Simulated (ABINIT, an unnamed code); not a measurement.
**KBr (Fm-3m): the gap against temperature**

Aim: how phonons shift the band gap of KBr (Fm-3m), at zero temperature and above.

Program: ABINIT 10.8.3. Level of theory: DFT LDA, scalar-relativistic, plane waves, PseudoDojo norm-conserving pseudopotentials. Results are calculated unless marked as measured.

### Step 1. The starting structure

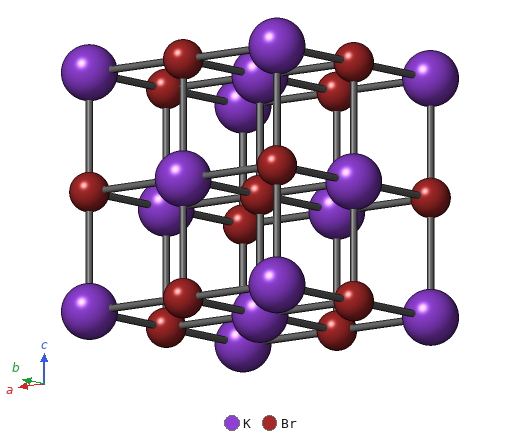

Start, viewed from a free direction; potassium purple, bromine red. This picture shows the conventional cell, with its axes. Some periodic images of atoms are drawn too.

As a file:

```cif
data_structure
_symmetry_space_group_name_H-M 'Fm-3m'
_symmetry_Int_Tables_number 225
_cell_length_a 6.3706
_cell_length_b 6.3706
_cell_length_c 6.3706
_cell_angle_alpha 90.000
_cell_angle_beta 90.000
_cell_angle_gamma 90.000
_cell_volume 258.55
loop_
_atom_site_label
_atom_site_type_symbol
_atom_site_symmetry_multiplicity
_atom_site_Wyckoff_symbol
_atom_site_fract_x
_atom_site_fract_y
_atom_site_fract_z
_atom_site_occupancy
K1 K 4 a 0.00000 0.00000 0.00000 1
Br1 Br 4 b 0.00000 0.50000 0.00000 1
```

### Step 2. Relaxation

The harmonic expansion needs vanishing forces, and a free crystal bears no stress, so cell and atoms are brought to rest. Stress is more sensitive to the basis than forces are: the last 3 Ha under the cutoff are smoothed with ecutsm, and the cutoff is raised above that of the later runs.

The starting cell comes from a relaxation made beforehand in the unnamed code (LDA, PseudoDojo NC).

File relax.abi:

```
# relaxation
ionmov 2
optcell 2
dilatmx 1.08
ntime 40
tolmxf 1.0d-05
tolvrs 1.0d-14
prtwf 0
prtden 0
chksymtnons 0

# basis, mesh and filling
ecut 40.0
ecutsm 3.0
ngkpt 6 6 6
nshiftk 1
shiftk 0.0 0.0 0.0
istwfk *1
occopt 1
nband 8
nstep 100
diemac 9.0
prtebands 0
prtgsr 0
useylm 1

# cell and atoms
acell 3*1.0 Angstrom
rprim 
    -3.18530164 0.0 3.18530164
    0.0 3.18530164 3.18530164
    -3.18530164 3.18530164 0.0
ntypat 2
znucl 19 35
natom 2
typat 1 2
xred 
    0.0 0.0 0.0
    0.5 0.5 0.5
pp_dirpath "./pseudo"
pseudos "K.upf, Br.upf"
```

On the command line:

```bash
OMP_NUM_THREADS=1 mpirun -n 4 abinit relax.abi > relax.log
```

Numbers of over 12 decimals in the logs are rounded to 6 here.

relax.abo, the main output file:

```text
[banners, grids, parts of the stress and lines that vanish by symmetry left out]
- input  file    -> relax.abi
- output file    -> relax.abo
- root for input  files -> relaxi
[...]
Symmetries : space group Fm -3 m (#225); Bravais cF (face-center cubic)
[...]
mpw =        6710          nfft =      157464          nkpt =          16
[...]
== DATASET  1 ==================================================================
[...]
cutoff_energies: {ecut:  40.0, pawecutdg:  -1.0, }
[...]
ETOT  1  -45.809266376813    -4.581E+01 3.716E-02 1.041E+02
 ETOT  2  -45.832791523326    -2.353E-02 1.519E-05 6.017E+00
 ETOT  3  -45.833306252346    -5.147E-04 9.072E-06 1.869E-01
 ETOT  4  -45.833312106211    -5.854E-06 5.534E-07 2.395E-03
 ETOT  5  -45.833312164976    -5.877E-08 2.694E-09 1.534E-04
[...]
At SCF step   12       vres2   =  3.90E-15 < tolvrs=  1.00E-14 =>converged.
[...]
sigma(1 1)=  1.58926477E-07  sigma(3 2)=  0.00000000E+00
  sigma(2 2)=  1.58926477E-07  sigma(3 1)=  0.00000000E+00
  sigma(3 3)=  1.58926477E-07  sigma(2 1)=  0.00000000E+00
[...]
convergence: {deltae: -2.082E-12, res2:  3.895E-15, residm:  4.477E-19, diffor: null, }
etotal    :  -4.58333122E+01
[...]
ETOT  1  -45.833312178997    -4.583E+01 5.648E-13 9.944E-06
[...]
At SCF step    7       vres2   =  5.36E-15 < tolvrs=  1.00E-14 =>converged.
[...]
sigma(1 1)=  1.49073738E-07  sigma(3 2)=  0.00000000E+00
  sigma(2 2)=  1.49073738E-07  sigma(3 1)=  0.00000000E+00
  sigma(3 3)=  1.49073738E-07  sigma(2 1)=  0.00000000E+00
[...]
convergence: {deltae: -1.180E-12, res2:  5.361E-15, residm:  7.010E-18, diffor: null, }
etotal    :  -4.58333122E+01
[...]
ETOT  1  -45.833312075527    -4.583E+01 6.661E-08 2.275E-03
[...]
ETOT  8  -45.833312186739    -2.494E-12 1.542E-17 1.068E-13
 ETOT  9  -45.833312186740    -1.407E-12 3.055E-19 1.117E-15
 At SCF step    9       vres2   =  1.12E-15 < tolvrs=  1.00E-14 =>converged.
[...]
sigma(1 1)= -7.74530767E-11  sigma(3 2)=  0.00000000E+00
  sigma(2 2)= -7.74530769E-11  sigma(3 1)=  0.00000000E+00
  sigma(3 3)= -7.74530763E-11  sigma(2 1)=  0.00000000E+00
[...]
convergence: {deltae: -1.407E-12, res2:  1.117E-15, residm:  3.055E-19, diffor: null, }
etotal    :  -4.58333122E+01
[...]
At Broyd/MD step   3, gradients are converged :
[...]
sigma(1 1)= -7.74530767E-11  sigma(3 2)=  0.00000000E+00
  sigma(2 2)= -7.74530769E-11  sigma(3 1)=  0.00000000E+00
  sigma(3 3)= -7.74530763E-11  sigma(2 1)=  0.00000000E+00
[...]
- sigma(1 1)= -2.27874819E-06  sigma(3 2)=  0.00000000E+00
- sigma(2 2)= -2.27874820E-06  sigma(3 1)=  0.00000000E+00
- sigma(3 3)= -2.27874818E-06  sigma(2 1)=  0.00000000E+00
[...]
fcart     -0.0000000000E+00 -0.0000000000E+00 -0.0000000000E+00
           strten     -7.7453076721E-11 -7.7453076938E-11 -7.7453076288E-11
================================================================================

[key lines of the parts left out:]
pressure_GPa:   2.2787E-06
Total energy (etotal) [Ha]= -4.58333121867399E+01
```

Elapsed: 21 s, on 4 MPI ranks of Arm Neoverse V2, shared host; 81 s of CPU time.

Little changed from the start: no atom moved by 0.005 Å and no cell edge by 0.1 %.

This step gave:

```
volume per atom : 32.31 Å³
pressure        : 2.28e-6 GPa
```

### Step 3. Self-consistent run for the response

The response is built on these wavefunctions, so the potential is converged far more tightly than an energy would need.

File gs.abi:

```
# ground state
tolvrs 1.0d-16
prtden 1
prtwf 1
prtpot 1

# basis, mesh and filling
ecut 32.0
ngkpt 6 6 6
nshiftk 1
shiftk 0.0 0.0 0.0
istwfk *1
occopt 1
nband 8
nstep 100
diemac 9.0
prtebands 0
prtgsr 0
useylm 1

# cell and atoms
acell 3*1.0 Angstrom
rprim 
    -3.185056728 0.0 3.185056728
    0.0 3.185056728 3.185056728
    -3.185056728 3.185056728 0.0
ntypat 2
znucl 19 35
natom 2
typat 1 2
xred 
    0.0 0.0 0.0
    0.5 0.5 0.5
pp_dirpath "./pseudo"
pseudos "K.upf, Br.upf"
```

On the command line:

```bash
OMP_NUM_THREADS=1 mpirun -n 4 abinit gs.abi > gs.log
```

gs.abo, the main output file:

```text
[banners, grids, parts of the stress and lines that vanish by symmetry left out]
- input  file    -> gs.abi
- output file    -> gs.abo
- root for input  files -> gsi
[...]
Symmetries : space group Fm -3 m (#225); Bravais cF (face-center cubic)
[...]
mpw =        3812          nfft =       91125          nkpt =          16
[...]
== DATASET  1 ==================================================================
[...]
cutoff_energies: {ecut:  32.0, pawecutdg:  -1.0, }
[...]
ETOT  1  -45.793691502314    -4.579E+01 6.882E-02 4.270E+01
 ETOT  2  -45.833172971426    -3.948E-02 1.826E-04 7.322E-01
 ETOT  3  -45.833233609758    -6.064E-05 1.098E-06 8.875E-02
 ETOT  4  -45.833238829109    -5.219E-06 4.960E-07 3.660E-03
 ETOT  5  -45.833239260991    -4.319E-07 9.717E-09 5.106E-04
[...]
ETOT 13  -45.833239318252     1.208E-12 1.589E-19 3.147E-16
 ETOT 14  -45.833239318254    -2.068E-12 3.980E-21 6.177E-18
 At SCF step   14       vres2   =  6.18E-18 < tolvrs=  1.00E-16 =>converged.
[...]
sigma(1 1)=  2.11713821E-06  sigma(3 2)=  0.00000000E+00
  sigma(2 2)=  2.11713821E-06  sigma(3 1)=  0.00000000E+00
  sigma(3 3)=  2.11713821E-06  sigma(2 1)=  0.00000000E+00
[...]
convergence: {deltae: -2.068E-12, res2:  6.177E-18, residm:  3.980E-21, diffor: null, }
etotal    :  -4.58332393E+01
[...]
sigma(1 1)=  2.11713821E-06  sigma(3 2)=  0.00000000E+00
  sigma(2 2)=  2.11713821E-06  sigma(3 1)=  0.00000000E+00
  sigma(3 3)=  2.11713821E-06  sigma(2 1)=  0.00000000E+00
[...]
- sigma(1 1)=  6.22883567E-02  sigma(3 2)=  0.00000000E+00
- sigma(2 2)=  6.22883567E-02  sigma(3 1)=  0.00000000E+00
- sigma(3 3)=  6.22883567E-02  sigma(2 1)=  0.00000000E+00
[...]
fcart     -0.0000000000E+00 -0.0000000000E+00 -0.0000000000E+00
           strten      2.1171382124E-06  2.1171382124E-06  2.1171382124E-06
================================================================================

[key lines of the parts left out:]
pressure_GPa:  -6.2288E-02
```

Wall time 7.1 s (4 MPI ranks); 28 s of CPU time.

Read from the output:

* pressure: -0.06229 GPa

The cell stands at -0.062 GPa, close enough for phonons.

### Step 4. Empty bands

Empty bands on the ground state's density check that the gap assumed so far is there in this cell.

File gap.abi:

```
# empty bands on the ground state's density
iscf -2
getden_filepath "gso_DEN"
tolwfr 1.0d-12
nbdbuf 2
prtwf 0

# basis, mesh and filling
ecut 32.0
ngkpt 6 6 6
nshiftk 1
shiftk 0.0 0.0 0.0
istwfk *1
occopt 1
nband 12
nstep 100
diemac 9.0
prtebands 0
prtgsr 0
useylm 1

# cell and atoms
acell 3*1.0 Angstrom
rprim 
    -3.185056728 0.0 3.185056728
    0.0 3.185056728 3.185056728
    -3.185056728 3.185056728 0.0
ntypat 2
znucl 19 35
natom 2
typat 1 2
xred 
    0.0 0.0 0.0
    0.5 0.5 0.5
pp_dirpath "./pseudo"
pseudos "K.upf, Br.upf"
```

On the command line:

```bash
OMP_NUM_THREADS=1 mpirun -n 4 abinit gap.abi > gap.log
```

gap.abo, the main output file:

```text
[banners, grids, parts of the stress and lines that vanish by symmetry left out]
- input  file    -> gap.abi
- output file    -> gap.abo
- root for input  files -> gapi
[...]
Symmetries : space group Fm -3 m (#225); Bravais cF (face-center cubic)
[...]
mpw =        3812          nfft =       91125          nkpt =          16
[...]
== DATASET  1 ==================================================================
[...]
cutoff_energies: {ecut:  32.0, pawecutdg:  -1.0, }
[...]
-outvars: echo values of variables after computation
            acell      1.8897261259E+00  1.8897261259E+00  1.8897261259E+00 Bohr
================================================================================
```

It took 6.5 s on 4 MPI ranks.

Numbers from this step:

```
gap on the k-mesh : 4.324 eV
```

In this cell the gap on the mesh is 4.3 eV, direct, so fixed occupations hold.

### Step 5. Zone-centre response

The derivative of the wavefunctions by k comes first, since the response to a field is built on it; then the field and the displacements that symmetry doesn't supply are solved at q = 0.

It reads the wavefunctions written in step 3.

File dfpt_gamma.abi:

```
ndtset 2

# common to the responses
getwfk_filepath "gso_WFK"
kptopt 2
nqpt 1
qpt 0.0 0.0 0.0
asr 0
chneut 0

# d/dk
rfelfd1 2
rfdir1 1 1 1
iscf1 -3
tolwfr1 1.0d-20

# displacements, field
rfphon2 1
rfatpol2 1 2
rfdir2 1 1 1
rfelfd2 3
getddk2 1
tolvrs2 1.0d-10
prtwf2 0
prtpot2 1

# basis, mesh and filling
ecut 32.0
ngkpt 6 6 6
nshiftk 1
shiftk 0.0 0.0 0.0
istwfk *1
occopt 1
nband 8
nstep 100
diemac 9.0
prtebands 0
prtgsr 0
useylm 1

# cell and atoms
acell 3*1.0 Angstrom
rprim 
    -3.185056728 0.0 3.185056728
    0.0 3.185056728 3.185056728
    -3.185056728 3.185056728 0.0
ntypat 2
znucl 19 35
natom 2
typat 1 2
xred 
    0.0 0.0 0.0
    0.5 0.5 0.5
pp_dirpath "./pseudo"
pseudos "K.upf, Br.upf"
```

On the command line:

```bash
OMP_NUM_THREADS=1 mpirun -n 4 abinit dfpt_gamma.abi > dfpt_gamma.log
```

dfpt_gamma.abo, the main output file:

```text
[banners, grids, parts of the stress and lines that vanish by symmetry left out]
- input  file    -> dfpt_gamma.abi
- output file    -> dfpt_gamma.abo
- root for input  files -> dfpt_gammai
[...]
DATASET    1 : space group Fm -3 m (#225); Bravais cF (face-center cubic)
[...]
nfft =       91125          nkpt =         112
[...]
DATASET    2 : space group Fm -3 m (#225); Bravais cF (face-center cubic)
[...]
nfft =       91125          nkpt =         112
[...]
== DATASET  1 ==================================================================
[...]
cutoff_energies: {ecut:  32.0, pawecutdg:  -1.0, }
[...]
- 35.00000   7.00000  180309                  znucl, zion, pspdat
[...]
Perturbation : derivative vs k along direction   1
[...]
-ETOT  1  -12.533293869396     -1.253E+01 5.624E-02 0.000E+00
 ETOT  2  -12.587653158981     -5.436E-02 1.437E-03 0.000E+00
 ETOT  3  -12.588221515586     -5.684E-04 3.752E-05 0.000E+00
 ETOT  4  -12.588229503132     -7.988E-06 1.174E-06 0.000E+00
 ETOT  5  -12.588229642876     -1.397E-07 4.588E-08 0.000E+00
[...]
At SCF step   14   max residual=  9.92E-21 < tolwfr=  1.00E-20 =>converged.
[...]
Perturbation : derivative vs k along direction   2
[...]
-ETOT  1  -12.533348412386     -1.253E+01 5.928E-02 0.000E+00
[...]
At SCF step   14   max residual=  9.92E-21 < tolwfr=  1.00E-20 =>converged.
[...]
Perturbation : derivative vs k along direction   3
[...]
-ETOT  1  -12.533293868144     -1.253E+01 5.624E-02 0.000E+00
[...]
At SCF step   14   max residual=  9.92E-21 < tolwfr=  1.00E-20 =>converged.
[...]
1        1       1.3493454691   -0.0000000000
     1        2      -0.6746727345    0.0000000000
     1        3      -0.6746727345    0.0000000000
     2        1      -0.6746727345    0.0000000000
     2        2       1.3493454690   -0.0000000000
     2        3       0.6746727345   -0.0000000000
     3        1      -0.6746727345    0.0000000000
     3        2       0.6746727345   -0.0000000000
     3        3       1.3493454691   -0.0000000000
[...]
== DATASET  2 ==================================================================
[...]
cutoff_energies: {ecut:  32.0, pawecutdg:  -1.0, }
[...]
Perturbation : displacement of atom   1   along direction   1
[...]
-ETOT  1   5.309394     -2.369E+03 7.164E+00 4.029E+02
[...]
At SCF step   12       vres2   =  5.88E-11 < tolvrs=  1.00E-10 =>converged.
[...]
Perturbation : displacement of atom   2   along direction   1
[...]
-ETOT  1   1.671471     -6.256E+02 4.091E+00 9.273E+02
[...]
At SCF step   11       vres2   =  5.60E-12 < tolvrs=  1.00E-10 =>converged.
[...]
Perturbation : homogeneous electric field along direction   1
[...]
-ETOT  1  -41.263841872319     -4.126E+01 1.015E+00 2.938E+04
[...]
ETOT 11  -49.960995216629     -1.165E-12 5.538E-14 1.229E-10
 ETOT 12  -49.960995216629     -2.842E-13 4.909E-16 2.426E-12
 At SCF step   12       vres2   =  2.43E-12 < tolvrs=  1.00E-10 =>converged.
[...]
Dielectric tensor, in cartesian coordinates,
[...]
1    4   1    4         2.7614645588        -0.0000000000
   1    4   2    4         0.0000000000        -0.0000000000
   1    4   3    4         0.0000000000        -0.0000000000
   2    4   1    4         0.0000000000        -0.0000000000
   2    4   2    4         2.7614645588        -0.0000000000
   2    4   3    4        -0.0000000000        -0.0000000000
   3    4   1    4         0.0000000000        -0.0000000000
   3    4   2    4        -0.0000000000        -0.0000000000
   3    4   3    4         2.7614645588        -0.0000000000
  Effective charges, in cartesian coordinates,
[...]
1    1   1    4         1.1018275903         0.0000000000
   2    1   1    4        -0.0000000000         0.0000000000
   3    1   1    4         0.0000000000         0.0000000000
   1    2   1    4        -1.1026103277         0.0000000000
   2    2   1    4        -0.0000000000         0.0000000000
[...]
Effective charges, in cartesian coordinates,
[...]
2    4   1    2         0.0000000000         0.0000000000
   3    4   1    2         0.0000000000         0.0000000000
   1    4   2    2        -0.0000000000         0.0000000000
   2    4   2    2        -1.1026103391         0.0000000000
   3    4   2    2         0.0000000000         0.0000000000
   1    4   3    2         0.0000000000         0.0000000000
   2    4   3    2         0.0000000000         0.0000000000
   3    4   3    2        -1.1026103391         0.0000000000
  Phonon wavevector (reduced coordinates) :  0.00000  0.00000  0.00000
 Phonon energies in Hartree :
[...]
Phonon frequencies in cm-1    :
-  3.648752E-01  3.648754E-01  3.648757E-01  1.300278E+02  1.300278E+02
-  1.300278E+02
  Phonon at Gamma, with non-analyticity in the
[...]
Phonon energies in Hartree :
[...]
Phonon frequencies in cm-1    :
-  3.648752E-01  3.648754E-01  3.660537E-01  1.300278E+02  1.300278E+02
-  1.722340E+02
  Phonon at Gamma, with non-analyticity in the
[...]
Phonon energies in Hartree :
[...]
Phonon frequencies in cm-1    :
-  3.648752E-01  3.648757E-01  3.660533E-01  1.300278E+02  1.300278E+02
-  1.722340E+02
  Phonon at Gamma, with non-analyticity in the
[...]
Phonon energies in Hartree :
[...]
Phonon frequencies in cm-1    :
-  3.648754E-01  3.648757E-01  3.660532E-01  1.300278E+02  1.300278E+02
-  1.722340E+02
[...]
fcart2     0.0000000000E+00  0.0000000000E+00  0.0000000000E+00
           strten2     0.0000000000E+00  0.0000000000E+00  0.0000000000E+00
================================================================================
```

It took 2.6 min on 4 MPI ranks.

This step gave:

```yaml
miss_of_the_charge_sum_rule: 7.83e-4 e
largest_acoustic_frequency_at_the_zone_centre_before_the_sum_rule: 0.36 cm⁻¹
highest_optical_zone_centre_mode_no_lo_to_term: 130.0 cm⁻¹
lowest_optical_zone_centre_mode: 130.0 cm⁻¹
mean_high_frequency_dielectric_constant: 2.761
largest_born_charge_in_size_third_of_the_trace: 1.103 e
```

Born charge (rows field, columns displacement), before the sum rule (e), principal values of the symmetric part by kind of site:

```csv
atom,atoms with these values,low,middle,high,mean
K1,1,1.10,1.10,1.10,1.10
Br2,1,-1.10,-1.10,-1.10,-1.10
```

In full for Br2:

```
-1.10  0.00  0.00
 0.00 -1.10  0.00
 0.00  0.00 -1.10
```

High-frequency dielectric tensor:

```
2.76 0.00 0.00
0.00 2.76 0.00
0.00 0.00 2.76
```

The acoustic modes at Γ come out as far as 0.4 cm⁻¹ from zero, where they should vanish, a small numerical error; the Born charges miss their sum rule by 7.8e-4 e, which is good.

### Step 6. Linear response on the mesh

Linear response treats each wavevector of the 2×2×2 mesh in the unit cell; the first-order potentials are kept for the electron-phonon matrix elements.

File dfpt_q.abi:

```
ndtset 2

# wavevectors
qpt1 0.5 0.0 0.0
qpt2 0.5 0.5 0.0

# displacements
getwfk_filepath "gso_WFK"
getwfq_filepath "gso_WFK"
kptopt 3
nqpt 1
rfphon 1
rfatpol 1 2
rfdir 1 1 1
tolvrs 1.0d-10
prtwf 0
prtpot 1

# basis, mesh and filling
ecut 32.0
ngkpt 6 6 6
nshiftk 1
shiftk 0.0 0.0 0.0
istwfk *1
occopt 1
nband 8
nstep 100
diemac 9.0
prtebands 0
prtgsr 0
useylm 1

# cell and atoms
acell 3*1.0 Angstrom
rprim 
    -3.185056728 0.0 3.185056728
    0.0 3.185056728 3.185056728
    -3.185056728 3.185056728 0.0
ntypat 2
znucl 19 35
natom 2
typat 1 2
xred 
    0.0 0.0 0.0
    0.5 0.5 0.5
pp_dirpath "./pseudo"
pseudos "K.upf, Br.upf"
```

On the command line:

```bash
OMP_NUM_THREADS=1 mpirun -n 4 abinit dfpt_q.abi > dfpt_q.log
```

dfpt_q.abo, the main output file:

```text
[banners, grids, parts of the stress and lines that vanish by symmetry left out]
- input  file    -> dfpt_q.abi
- output file    -> dfpt_q.abo
- root for input  files -> dfpt_qi
[...]
DATASET    1 : space group Fm -3 m (#225); Bravais cF (face-center cubic)
[...]
nfft =       91125          nkpt =         216
[...]
DATASET    2 : space group Fm -3 m (#225); Bravais cF (face-center cubic)
[...]
nfft =       91125          nkpt =         216
[...]
== DATASET  1 ==================================================================
[...]
cutoff_energies: {ecut:  32.0, pawecutdg:  -1.0, }
[...]
Perturbation : displacement of atom   1   along direction   1
[...]
-ETOT  1   6.443000     -2.473E+03 6.981E+00 3.186E+03
 ETOT  2   2.513577     -3.929E+00 1.381E-01 8.807E+02
 ETOT  3   2.192004     -3.216E-01 2.449E-03 1.043E+02
 ETOT  4   2.149767     -4.224E-02 9.132E-04 2.688E+01
 ETOT  5   2.147741     -2.027E-03 3.174E-06 8.915E+00
[...]
At SCF step   13       vres2   =  4.81E-11 < tolvrs=  1.00E-10 =>converged.
[...]
Perturbation : displacement of atom   1   along direction   2
[...]
-ETOT  1   5.289441     -2.377E+03 7.258E+00 3.264E+02
[...]
At SCF step   12       vres2   =  6.45E-11 < tolvrs=  1.00E-10 =>converged.
[...]
Perturbation : displacement of atom   2   along direction   1
[...]
-ETOT  1   3.143510     -6.876E+02 3.981E+00 1.823E+04
[...]
At SCF step   12       vres2   =  1.32E-11 < tolvrs=  1.00E-10 =>converged.
[...]
Perturbation : displacement of atom   2   along direction   2
[...]
-ETOT  1   1.854056     -6.301E+02 3.989E+00 1.270E+03
[...]
At SCF step   11       vres2   =  1.25E-11 < tolvrs=  1.00E-10 =>converged.
[...]
Phonon wavevector (reduced coordinates) :  0.50000  0.00000  0.00000
 Phonon energies in Hartree :
[...]
Phonon frequencies in cm-1    :
-  7.933724E+01  7.933724E+01  9.729448E+01  1.103774E+02  1.103774E+02
-  1.547055E+02
[...]
== DATASET  2 ==================================================================
[...]
cutoff_energies: {ecut:  32.0, pawecutdg:  -1.0, }
[...]
- 35.00000   7.00000  180309                  znucl, zion, pspdat
[...]
Perturbation : displacement of atom   1   along direction   1
[...]
-ETOT  1   5.780290     -2.439E+03 7.044E+00 7.878E+02
[...]
At SCF step   13       vres2   =  2.12E-11 < tolvrs=  1.00E-10 =>converged.
[...]
Perturbation : displacement of atom   2   along direction   1
[...]
-ETOT  1   2.503369     -6.677E+02 4.081E+00 7.529E+03
[...]
ETOT 12   1.574497     -1.819E-12 1.728E-15 1.096E-10
 ETOT 13   1.574497      7.049E-12 1.349E-16 1.375E-12
 At SCF step   13       vres2   =  1.38E-12 < tolvrs=  1.00E-10 =>converged.
[...]
Phonon wavevector (reduced coordinates) :  0.50000  0.50000  0.00000
 Phonon energies in Hartree :
[...]
Phonon frequencies in cm-1    :
-  3.945182E+01  3.945182E+01  6.985527E+01  1.346821E+02  1.346821E+02
-  1.416490E+02
[...]
strten1     0.0000000000E+00  0.0000000000E+00  0.0000000000E+00
           strten2     0.0000000000E+00  0.0000000000E+00  0.0000000000E+00
================================================================================
```

Elapsed: 5 min, on 4 MPI ranks; 20 min of CPU time.

Numbers from this step:

```yaml
lowest_mode_on_the_q_mesh_acoustic_ones_at_the_zone_centre_apart: 39.45 cm⁻¹
```

Frequencies (cm⁻¹) before the sum rule at the irreducible wavevectors but Γ, which is solved apart; negative means imaginary. Frequencies by wavevector:

```csv
q (fractions),star,mode 1,mode 2,mode 3,mode 4,mode 5,mode 6
0.5 0 0,4,79.34,79.34,97.29,110.4,110.4,154.7
0.5 0.5 0,3,39.45,39.45,69.86,134.7,134.7,141.7
```

[end of part 1 of 5]

[Host names and launcher messages were left out of these logs when they were recorded.]

[Logs are printed without paths, hosts, clocks, repeated set-up lines and the standing remarks that a program may print on its own settings, such as how far it seeks lower states.]

[Hosts, paths, dates, database ids (printed as entryN), source tags and the programs' standing remarks are cut or masked in the printed files.]
